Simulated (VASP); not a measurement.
# Density of states of MgAu

MgAu, cubic, space group Pm3̄m (No. 221); a = 3.259 Å. Calculated in VASP with the PBEsol functional (10 × 10 × 10 k-points). Zero is the Fermi level.

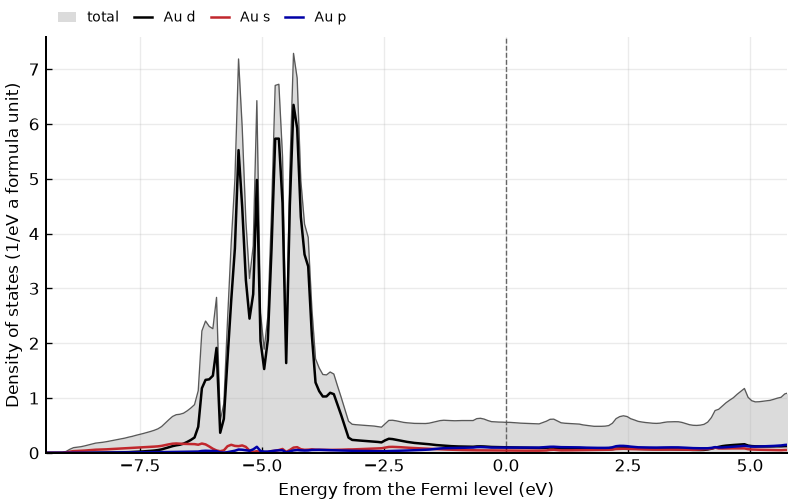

At the Fermi level there are 0.56 states per eV and formula unit. The filled states reach without a break from zero down to about −8.9 eV and hold 13 electrons a formula unit; taken together they are mostly Au d (about 65 %). Of the uppermost eV alone Au d makes up only about 20 %. The curves by orbital and the shares of the total count only what lies inside spheres round the atoms; the rest lies between them. No spin–orbit coupling is included, which for Au changes the states noticeably.

The run (VASP, SCF and DOS, PBEsol, MgAu, 2 atoms, k-mesh 10×10×10, cutoff 400 eV) took 4.4 s on 2 MPI ranks of Intel Xeon 6975P-C (Granite Rapids), shared host.
